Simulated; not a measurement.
# Zone-centre vibrations of AgCl

AgCl (space group Cmcm, No. 63), with a = 3.663 Å, b = 10.629 Å and c = 3.767 Å. The modes were computed with LDA by linear response (a plane-wave cutoff of 420 eV and 10 × 10 × 10 k-points), at the computed lattice constants. Each line is drawn with a width of 10 cm⁻¹, chosen for the plot; the lines are those of transverse modes, and the longitudinal ones of polar modes lie higher.

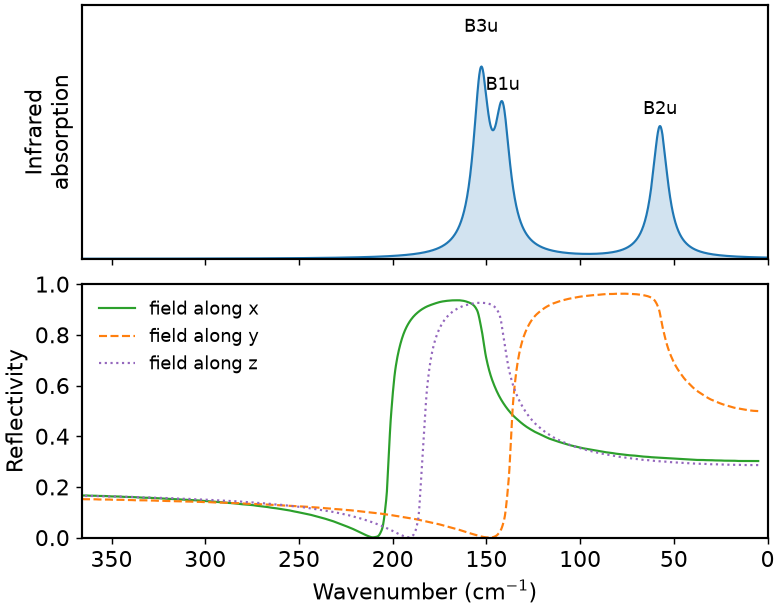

## Questions

1. At which wavenumber is the strongest infrared line?
2. How many lines does the infrared spectrum show, counting those above 3 % of the strongest?

## Answers

1. 152.9 cm⁻¹.
2. Three, although there are 9 optical modes at the zone centre.

| frequency (cm⁻¹) | modes | infrared (strongest = 100) |
| --- | --- | --- |
| 32.8 | 1 | 0 |
| 57.4 | 1 | 77 |
| 77.0 | 1 | 0 |
| 90.2 | 1 | 0 |
| 141.4 | 1 | 76 |
| 152.9 | 1 | 100 |
| 158.2 | 1 | 0 |
| 197.1 | 2 | 0 |

With the field along x more than 80 % of the light is reflected from about 150 to 195 cm⁻¹: the reststrahlen band. The reflectivity treats each mode as an oscillator whose damping is assumed to be 2 % of its frequency.

This is not the usual form of AgCl, which has the space group Fm3̄m.

Cost of the run (DFPT phonons, LDA, AgCl, 4 atoms, k-mesh 10×10×10, cutoff 420 eV): 10 min of wall time on 2 threads of Intel Xeon Platinum 8488C (Sapphire Rapids), shared host.
